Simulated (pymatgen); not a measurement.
# Neutron powder lines of Er₂Ga₈Co

Er₂Ga₈Co is tetragonal, space group P4/mmm (No. 123). This is a computed pattern, not a measured one: kinematic neutron intensities for neutrons of 2.41 Å from 0° to 120°, with the atoms at rest, nuclear scattering alone. Lines under 1 % of the strongest are left out.

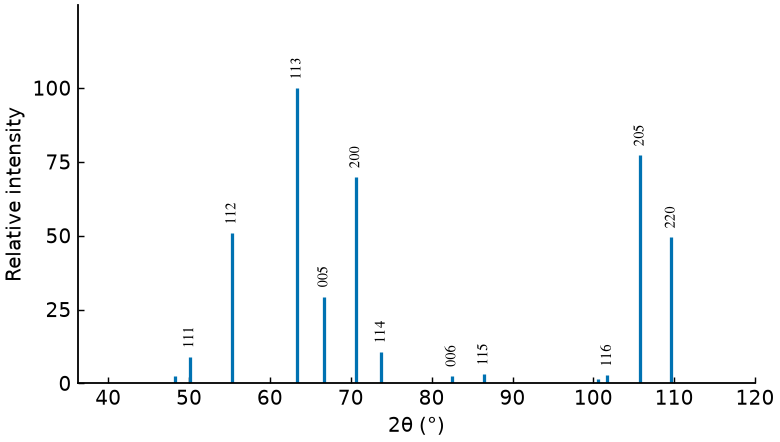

**Which spacing of lattice planes gives the strongest line?** d = λ / (2 sin θ) = 2.4100 / (2 × sin 31.670°) = 2.295 Å; the planes are (113).

**Where would the line at 105.75° stand with neutrons of 1.15 Å?** The spacing stays at 1.511 Å, so sin θ = 1.15 / (2 × 1.511) = 0.3805 and 2θ = 44.7°.

**(200) stands at 70.60° and (005) at 66.65°. What are a and c of this tetragonal cell?** (200) gives a = d√(h² + k²) = 2.085 × 2.000 = 4.17 Å; (005) gives c = 5d = 5 × 2.193 = 10.96 Å.

**How many lines reach a fifth of the strongest?** Six: at 55.3°, 63.3°, 66.6°, 70.6°, 105.8° and 109.6°.

Measured cost: 1.2 s on 1 thread of Arm Neoverse V2, shared host (pymatgen, neutron powder pattern, Er2Ga8Co).
